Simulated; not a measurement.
# Bands, cutoff and cost in G0W0 for LaRhO3 (Pnma)

How do accuracy and time trade against each other in G0W0 on LaRhO3 (Pnma)?

Method: G0W0 on LDA, plane waves, PAW.

**1. The starting structure**

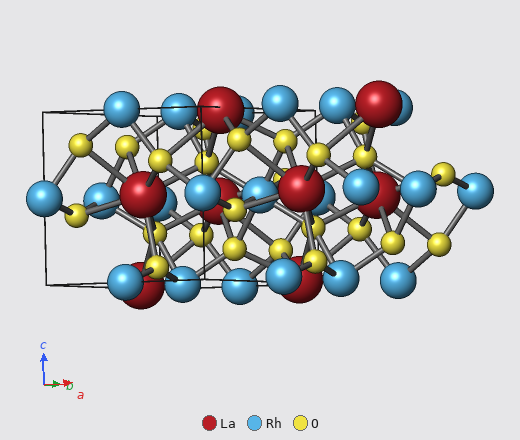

The starting structure, seen slightly off an axis (lanthanum red, rhodium blue, oxygen yellow). 2×1×1 cells are drawn. Some periodic images of atoms are drawn too.

The cell and positions come from the Crystallography Open Database and are kept as given unless a step says otherwise. Spin-orbit coupling is left out unless a step names it. The default PAW set here is soft_2. Its files were made with PBE.

**2. 153 empty bands, screening to 42 eV**

G0W0 replaces the xc potential by the self-energy, built once from these orbitals. Only a window of levels is corrected, while the sums run over the empty bands that the input names.

Input file input.yaml:

```yaml
crystal:
  lattice:
    - [5.7005, 0.0, 0.0]
    - [0.0, 7.8968, 0.0]
    - [0.0, 0.0, 5.5242]
  atoms:
    - { symbol: La, position: [0.44296, 0.25, 0.51397] }
    - { symbol: La, position: [0.05704, 0.75, 0.01397] }
    - { symbol: La, position: [0.94296, 0.25, 0.98603] }
    - { symbol: La, position: [0.55704, 0.75, 0.48603] }
    - { symbol: Rh, position: [0.0, 0.0, 0.5] }
    - { symbol: Rh, position: [0.5, 0.0, 0.0] }
    - { symbol: Rh, position: [0.5, 0.5, 0.0] }
    - { symbol: Rh, position: [0.0, 0.5, 0.5] }
    - { symbol: O, position: [0.2022, 0.0475, 0.803] }
    - { symbol: O, position: [0.2978, 0.9525, 0.303] }
    - { symbol: O, position: [0.7022, 0.4525, 0.697] }
    - { symbol: O, position: [0.7978, 0.5475, 0.197] }
    - { symbol: O, position: [0.7978, 0.9525, 0.197] }
    - { symbol: O, position: [0.7022, 0.0475, 0.697] }
    - { symbol: O, position: [0.2978, 0.5475, 0.303] }
    - { symbol: O, position: [0.2022, 0.4525, 0.803] }
    - { symbol: O, position: [0.0204, 0.25, 0.4082] }
    - { symbol: O, position: [0.4796, 0.75, 0.9082] }
    - { symbol: O, position: [0.5204, 0.25, 0.0918] }
    - { symbol: O, position: [0.9796, 0.75, 0.5918] }
kpoints:
  mp_grid: { grid: [2, 2, 2] }
hamiltonian:
  xc: lda
scf:
  occupations: { method: fixed }
gw:
  n_empty_bands: 153
  ecut_chi: 42
  qp_bands: [v4, c4]
  qp_kpoints: band_edges
  screening: { model: contour_deformation }
```

Started as:

```sh
dft run input.yaml --threads 24 --pin off --max-ram 82944MiB --backend cuda --events-out ev --progress --plain --runs-dir out --devices 1 --max-vram 78GiB
```

Numbers of over 12 decimals in the logs are rounded to 6 here.

Output:

```text
GPUs: using 1 of 1 available (devices: 1).
Engine: dft, aarch64-unknown-linux-gnu
Pseudopotentials: kind: paw
Pseudopotential: La, paw, valence charge 11, recommended cutoff 420 eV (normal), La.paw
Pseudopotential: Rh, paw, valence charge 17, recommended cutoff 420 eV (normal), Rh.paw
Pseudopotential: O, paw, valence charge 6, recommended cutoff 420 eV (normal), O.paw
Functional definition: SPW92
  exchange = slater_x
  correlation = pw_c
[...]
Crystal: 20 atoms, lattice volume = 248.676 Å³
Basis set: ecut = 420 eV, 4875 PW (Γ)
Bands: 112, of which v1, the nominal top of the filled ones, is band 92 counted from 1 (91 counted from 0)
Symmetry: 8 space group operations
Space group: Pnma (ITA 62), of the structure as read, at distance tolerance 6.3e-5 Å
k-points: 8
Non-local potential: La, projectors of the file, l = 0: 3, l = 1: 2, l = 2: 2, l = 3: 3
Non-local potential: Rh, projectors of the file, l = 0: 3, l = 1: 2, l = 2: 2, l = 3: 1
Non-local potential: O, projectors of the file, l = 0: 2, l = 1: 2, l = 2: 1
PAW form: soft (Blöchl's): semilocal exchange-correlation on the pseudo side does not see the compensation charge
PAW frozen core: La, regenerated for the run's functional, and the local potential with it (the file was generated under x = pbe(κ = 0.804, μ = 0.219515), c = pbe(β = 0.066725))
PAW frozen core: Rh, regenerated for the run's functional, and the local potential with it (the file was generated under x = pbe(κ = 0.804, μ = 0.219515), c = pbe(β = 0.066725))
PAW frozen core: O, regenerated for the run's functional, and the local potential with it (the file was generated under x = pbe(κ = 0.804, μ = 0.219515), c = pbe(β = 0.066725))
PAW one-centre angular grid: La, 590 points (default); XC on 64 Gauss nodes
PAW one-centre angular grid: Rh, 590 points (default); XC on 64 Gauss nodes
PAW one-centre angular grid: O, 110 points (default); XC on 64 Gauss nodes
Initial density: superposition of atomic densities (neutral atoms: chi_scale 0, normalization atom), corrected by the library's trained network
Initial wavefunctions: pseudopotential atomic-orbital guess
[...]
Functional: x = slater, c = lda
SCF iter   1: F=—  HF=-56096.789886 eV  |F-HF|=—  |Δ(HF+E_count)|=         —  Δρ=1.88e-2  dr2=7.38e-1  ethr=1.77e-3  ⟨swp⟩=4.0  Hψ=2765  notcnv=0  defer=132
preconditioner: auto → Resta (q_TF=auto, 2.595 Å⁻¹)  ε∞=8.1  [insulator: Δε(μ)=0.567 eV  Ē_g=10.616 eV  n_scr=66 (ndim 8)  ℏωp=28.3 eV  f_vac=0.000  ε∞_Penn≈8.1]
SCF iter   2: F=—  HF=-56096.623259 eV  |F-HF|=—  |Δ(HF+E_count)|=   1.67e-1  Δρ=6.68e-3  dr2=6.69e-2  ethr=4.01e-4  ⟨swp⟩=2.5  Hψ=1631  notcnv=0  defer=130
SCF iter   3: F=—  HF=-56096.611223 eV  |F-HF|=—  |Δ(HF+E_count)|=   1.20e-2  Δρ=3.14e-3  dr2=1.42e-2  ethr=3.63e-5  ⟨swp⟩=2.1  Hψ=1229  notcnv=0  defer=140
SCF iter   4: F=—  HF=-56096.608345 eV  |F-HF|=—  |Δ(HF+E_count)|=   2.88e-3  Δρ=1.52e-3  dr2=4.16e-3  ethr=7.71e-6  ⟨swp⟩=2.0  Hψ=1482  notcnv=0  defer=140
SCF iter   5: F=—  HF=-56096.607339 eV  |F-HF|=—  |Δ(HF+E_count)|=   1.01e-3  Δρ=3.55e-4  dr2=2.97e-4  ethr=2.26e-6  ⟨swp⟩=2.0  Hψ=1250  notcnv=0  defer=140
SCF iter   6: F=—  HF=-56096.607291 eV  |F-HF|=—  |Δ(HF+E_count)|=   4.76e-5  Δρ=8.06e-5  dr2=1.68e-5  ethr=1.62e-7  ⟨swp⟩=2.0  Hψ=1405  notcnv=0  defer=117
SCF iter   7: F=—  HF=-56096.607290 eV  |F-HF|=—  |Δ(HF+E_count)|=   1.38e-6  Δρ=4.60e-5  dr2=4.50e-6  ethr=9.11e-9  ⟨swp⟩=2.0  Hψ=1425  notcnv=0  defer=113
SCF iter   8: F=—  HF=-56096.607289 eV  |F-HF|=—  |Δ(HF+E_count)|=   8.32e-7  Δρ=7.97e-6  dr2=1.49e-7  ethr=2.45e-9  ⟨swp⟩=2.1  Hψ=1202  notcnv=0  defer=113
SCF iter   9: F=-56096.607289 eV  HF=-56096.607289 eV  |F-HF|=2.80e-9  |Δ(HF+E_count)|=   1.15e-8  Δρ=1.37e-6  dr2=6.51e-9  ethr=5.43e-11  ⟨swp⟩=14.1  Hψ=3531  notcnv=0
SCF 1 converged in 9 iterations: F = -56096.607289 eV  dr2 = 6.51e-9
  greatest PAW one-centre occupation: 1.000 electrons in one spin orbital (limit 2), on the Rh atom at site 7 (counted from 0), in its partial waves of l = 0
[...]
NSCF: frozen V_eff on 8 k-points
[...]
SCF converged after 9 iterations
[...]
0    96     14.7096   -21.3379    -3.6637   -26.5776  0.6818    16.2908    16.2856  root
     1    89     13.0445   -29.5141     4.6936   -25.5620  0.6703    13.7572    13.7859  root
     1    90     13.0445   -29.5141     4.6936   -25.5620  0.6703    13.7572    13.7859  root
     1    91     13.4796   -29.8040     5.1111   -25.3374  0.6876    14.1067    14.1241  root
     1    92     13.4796   -29.8040     5.1111   -25.3374  0.6876    14.1067    14.1241  root
     1    93     14.4903   -21.7691    -3.2082   -26.4332  0.6982    16.0392    15.9463  root
     1    94     14.4903   -21.7691    -3.2082   -26.4332  0.6982    16.0392    15.9463  root
     1    95     15.5481   -20.6841    -4.1164   -26.4554  0.6502    17.0828    17.2031  root ?
     1    96     15.5481   -20.6841    -4.1164   -26.4554  0.6502    17.0828    17.2031  root ?
     2    89     13.3531   -29.7760     4.9033   -25.5422  0.6882    14.0046    14.0225  root
     2    90     13.3531   -29.7760     4.9033   -25.5422  0.6882    14.0046    14.0225  root
     2    91     13.4949   -29.9269     5.2550   -25.2952  0.6818    14.0986    14.1183  root
     2    92     13.4949   -29.9269     5.2550   -25.2952  0.6818    14.0986    14.1183  root
     2    93     14.2641   -23.2747    -1.9096   -26.5350  0.6947    15.6648    15.6149  root
     2    94     14.2641   -23.2747    -1.9096   -26.5350  0.6947    15.6648    15.6149  root
     2    95     14.9249   -20.6441    -3.9236   -26.1803  0.6785    16.5202    16.5377  root
     2    96     14.9249   -20.6441    -3.9236   -26.1803  0.6785    16.5202    16.5377  root
     3    89     12.9924   -29.5847     5.2040   -25.0313  0.6600    13.6188    13.6430  root
     3    90     12.9924   -29.5847     5.2040   -25.0313  0.6600    13.6188    13.6430  root
     3    91     13.1966   -29.2069     4.7970   -25.0678  0.6851    13.8366    13.8545  root
     3    92     13.1966   -29.2069     4.7970   -25.0678  0.6851    13.8366    13.8545  root
     3    93     15.4980   -20.3610    -4.2328   -26.3194  0.6568    17.0995    17.2237  root ?
     3    94     15.4980   -20.3610    -4.2328   -26.3194  0.6568    17.0995    17.2237  root ?
     3    95     15.5421   -20.6321    -4.0876   -26.3788  0.6560    17.0876    17.2012  root ?
     3    96     15.5421   -20.6321    -4.0876   -26.3788  0.6560    17.0876    17.2012  root ?
     4    89     13.0524   -29.6530     5.1550   -25.1358  0.6691    13.6673    13.6903  root
     4    90     13.0524   -29.6530     5.1550   -25.1358  0.6691    13.6673    13.6903  root
     4    91     13.4424   -30.1891     5.2439   -25.5779  0.6828    14.0571    14.0751  root
     4    92     13.4424   -30.1891     5.2439   -25.5779  0.6828    14.0571    14.0751  root
     4    93     14.4232   -21.5058    -3.3880   -26.3803  0.7014    16.0090    15.9095  root
[...]
7    89     13.3311   -29.8218     5.1835   -25.2707  0.6763    13.9422    13.9635  root
     7    90     13.3311   -29.8218     5.1835   -25.2707  0.6763    13.9422    13.9635  root
     7    91     13.3311   -29.8218     5.1835   -25.2707  0.6763    13.9422    13.9635  root
     7    92     13.3311   -29.8218     5.1835   -25.2707  0.6763    13.9422    13.9635  root
     7    93     14.5005   -21.3898    -3.4688   -26.3579  0.6935    16.0689    15.9998  root
     7    94     14.5005   -21.3898    -3.4688   -26.3579  0.6935    16.0689    15.9998  root
     7    95     14.5005   -21.3898    -3.4688   -26.3579  0.6935    16.0689    15.9998  root
     7    96     14.5005   -21.3898    -3.4688   -26.3579  0.6935    16.0689    15.9998  root
```

Run time: 4.4 s. Hardware: 1 × NVIDIA GB200 (shared by 2 runs) with 24 threads of Arm Neoverse V2, shared host; peak memory 1.5 GiB; 13 s of CPU time.

This step gave:

```
bands summed                                 : 245
RPA ε∞ on this mesh (eigenvalues)            : 7.606, 8.127, 8.656
plane waves in the screening matrix          : 147
q-points in the mesh                         : 8
G0W0 gap on the mesh                         : 1.154 eV
k of the valence top                         : 0, 0, 0
k of the conduction bottom                   : 0, 0, 0
starting gap on the mesh                     : 0.5396 eV
Z at the valence top                         : 0.6930
Z at the conduction bottom                   : 0.6953
least direct G0W0 gap on the computed points : 1.154 eV
```

The gap on the mesh goes from 0.54 eV to 1.15 eV, a correction of +0.61 eV. Between the two edge states, bare exchange in place of the xc potential would open the gap by 7.22 eV, and correlation takes back 6.61 eV.

**3. 434 empty bands, screening to 84 eV**

Another rung: the empty bands reach about as high as the screening cutoff, so the two stay in balance.

Changes to input.yaml since step 2:

```diff
@@ -33,4 +33,4 @@
 gw:
-  n_empty_bands: 153
-  ecut_chi: 42
+  n_empty_bands: 434
+  ecut_chi: 84
   qp_bands: [v4, c4]
```

Output:

```text
GPUs: using 1 of 1 available (devices: 1).
[...]
Crystal: 20 atoms, lattice volume = 248.676 Å³
Basis set: ecut = 420 eV, 4875 PW (Γ)
Bands: 112, of which v1, the nominal top of the filled ones, is band 92 counted from 1 (91 counted from 0)
Symmetry: 8 space group operations
[...]
k-points: 8
[...]
SCF iter   1: F=—  HF=-56096.789886 eV  |F-HF|=—  |Δ(HF+E_count)|=         —  Δρ=1.88e-2  dr2=7.38e-1  ethr=1.77e-3  ⟨swp⟩=4.0  Hψ=2765  notcnv=0  defer=132
[...]
SCF iter   9: F=-56096.607289 eV  HF=-56096.607289 eV  |F-HF|=2.80e-9  |Δ(HF+E_count)|=   1.15e-8  Δρ=1.37e-6  dr2=6.51e-9  ethr=5.43e-11  ⟨swp⟩=14.1  Hψ=3531  notcnv=0
SCF 1 converged in 9 iterations: F = -56096.607289 eV  dr2 = 6.51e-9
[...]
NSCF: frozen V_eff on 8 k-points
[...]
SCF converged after 9 iterations
[...]
0    96     14.7096   -21.3379    -4.1304   -26.5776  0.6759    15.8684    15.8189  root
     1    89     13.0445   -29.5141     4.3748   -25.5620  0.6628    13.4561    13.4671  root
     1    90     13.0445   -29.5141     4.3748   -25.5620  0.6628    13.4561    13.4671  root
     1    91     13.4796   -29.8040     4.8236   -25.3374  0.6811    13.8306    13.8366  root
     1    92     13.4796   -29.8040     4.8236   -25.3374  0.6811    13.8306    13.8366  root
     1    93     14.4903   -21.7691    -3.6088   -26.4332  0.6919    15.6207    15.5457  root
     1    94     14.4903   -21.7691    -3.6088   -26.4332  0.6919    15.6207    15.5457  root
     1    95     15.5481   -20.6841    -4.5999   -26.4554  0.6498    16.6791    16.7196  root
[...]
7    93     14.5005   -21.3898    -3.8723   -26.3579  0.6868    15.6501    15.5962  root
     7    94     14.5005   -21.3898    -3.8723   -26.3579  0.6868    15.6501    15.5962  root
     7    95     14.5005   -21.3898    -3.8723   -26.3579  0.6868    15.6501    15.5962  root
     7    96     14.5005   -21.3898    -3.8723   -26.3579  0.6868    15.6501    15.5962  root
```

Elapsed: 7.1 s, on 1 × NVIDIA GB200 (shared by 2 runs) with 24 threads; peak memory 2 GiB; 18 s of CPU time.

This step gave:

```
bands summed                                 : 526
RPA ε∞ on this mesh (eigenvalues)            : 7.591, 8.105, 8.641
plane waves in the screening matrix          : 431
q-points in the mesh                         : 8
G0W0 gap on the mesh                         : 1.097 eV
k of the valence top                         : 0, 0, 0
k of the conduction bottom                   : 0, 0, 0
starting gap on the mesh                     : 0.5396 eV
Z at the valence top                         : 0.6872
Z at the conduction bottom                   : 0.6874
least direct G0W0 gap on the computed points : 1.097 eV
```

Against the run with 2×2×2 mesh, 153 empty bands, screening to 42 eV, the gap moves by −0.06 eV.

**4. 935 empty bands, screening to 140 eV**

Changes to input.yaml since step 3:

```diff
@@ -33,4 +33,4 @@
 gw:
-  n_empty_bands: 434
-  ecut_chi: 84
+  n_empty_bands: 935
+  ecut_chi: 140.0
   qp_bands: [v4, c4]
```

Output:

```text
GPUs: using 1 of 1 available (devices: 1).
[...]
Crystal: 20 atoms, lattice volume = 248.676 Å³
Basis set: ecut = 420 eV, 4875 PW (Γ)
Bands: 112, of which v1, the nominal top of the filled ones, is band 92 counted from 1 (91 counted from 0)
Symmetry: 8 space group operations
[...]
k-points: 8
[...]
1    94     14.4903   -21.7691    -3.8426   -26.4332  0.6843    15.3573    15.3119  root
     1    95     15.5481   -20.6841    -4.8854   -26.4554  0.6375    16.3909    16.4340  root
[...]
7    93     14.5005   -21.3898    -4.1149   -26.3579  0.6787    15.3862    15.3537  root
     7    94     14.5005   -21.3898    -4.1149   -26.3579  0.6787    15.3862    15.3537  root
     7    95     14.5005   -21.3898    -4.1149   -26.3579  0.6787    15.3862    15.3537  root
     7    96     14.5005   -21.3898    -4.1149   -26.3579  0.6787    15.3862    15.3537  root
[key lines of the parts left out:]
SCF converged after 9 iterations
```

Wall time 15 s (1 × NVIDIA GB200 (shared by 2 runs) with 24 threads); peak memory 3.2 GiB.

This step gave:

* bands summed: 1027
* RPA ε∞ on this mesh (eigenvalues): 7.465, 7.989, 8.518
* plane waves in the screening matrix: 943
* G0W0 gap on the mesh: 1.117 eV
* k of the valence top: 0, 0, 0
* k of the conduction bottom: 0, 0, 0
* starting gap on the mesh: 0.5396 eV
* least direct G0W0 gap on the computed points: 1.117 eV

Against the run with 2×2×2 mesh, 434 empty bands, screening to 84 eV, the gap moves by +0.02 eV.

**5. Changing the frequency model: 2×2×2 mesh, 434 empty bands, screening to 84 eV, plasmon pole**

A plasmon pole stands in for the full frequency dependence of the screening; this run shows what that costs in accuracy. Bands and cutoff differ from the step before, so it is read against an earlier run that matches them.

Changes to input.yaml since step 4:

```diff
@@ -33,6 +33,6 @@
 gw:
-  n_empty_bands: 935
-  ecut_chi: 140.0
+  n_empty_bands: 434
+  ecut_chi: 84
   qp_bands: [v4, c4]
   qp_kpoints: band_edges
-  screening: { model: contour_deformation }
+  screening: { model: godby_needs }
```

Output:

```text
GPUs: using 1 of 1 available (devices: 1).
[...]
Crystal: 20 atoms, lattice volume = 248.676 Å³
Basis set: ecut = 420 eV, 4875 PW (Γ)
Bands: 112, of which v1, the nominal top of the filled ones, is band 92 counted from 1 (91 counted from 0)
Symmetry: 8 space group operations
[...]
k-points: 8
[...]
1    94     14.4903   -21.7691    -3.3383   -26.4332  0.7841    15.8216    15.8162  root
     1    95     15.5481   -20.6841    -4.3018   -26.4554  0.7820    17.0254    17.0177  root
[...]
7    93     14.5005   -21.3898    -3.6194   -26.3579  0.7837    15.8551    15.8491  root
     7    94     14.5005   -21.3898    -3.6194   -26.3579  0.7837    15.8551    15.8491  root
     7    95     14.5005   -21.3898    -3.6194   -26.3579  0.7837    15.8551    15.8491  root
     7    96     14.5005   -21.3898    -3.6194   -26.3579  0.7837    15.8551    15.8491  root
[key lines of the parts left out:]
SCF converged after 9 iterations
```

The job ended after 6.4 s (1 × NVIDIA GB200 (shared by 2 runs) with 24 threads; peak memory 2 GiB; 39 s of CPU time).

Numbers from this step:

```yaml
bands_summed: 526
plasmon_pole_fit_frequency: 31.94 eV
rpa_eps_infinity_on_this_mesh_eigenvalues: 7.591, 8.105, 8.641
plane_waves_in_the_screening_matrix: 431
g0w0_gap_on_the_mesh: 1.195 eV
k_of_the_valence_top: 0, 0, 0
k_of_the_conduction_bottom: 0, 0, 0
starting_gap_on_the_mesh: 0.5396 eV
least_direct_g0w0_gap_on_the_computed_points: 1.195 eV
```

Against the run with 2×2×2 mesh, 434 empty bands, screening to 84 eV, the gap moves by +0.10 eV.

[end of part 1 of 2]

[Paths, hosts, dates, memory and timing lines, banners, echoed tables and standing remarks are left out of the program output.]

[Logs are printed without paths, hosts, clocks, repeated set-up lines and the standing remarks that a program may print on its own settings, such as how far it seeks lower states.]

[Runs of the session that timed out or met a known fault of the program may be left out.]

[Cells called generated may have been cut or substituted from an entry of the Crystallography Open Database or the Materials Project.]

[Hosts, paths, dates, database ids (printed as entryN), source tags and the programs' standing remarks are cut or masked in the printed files.]
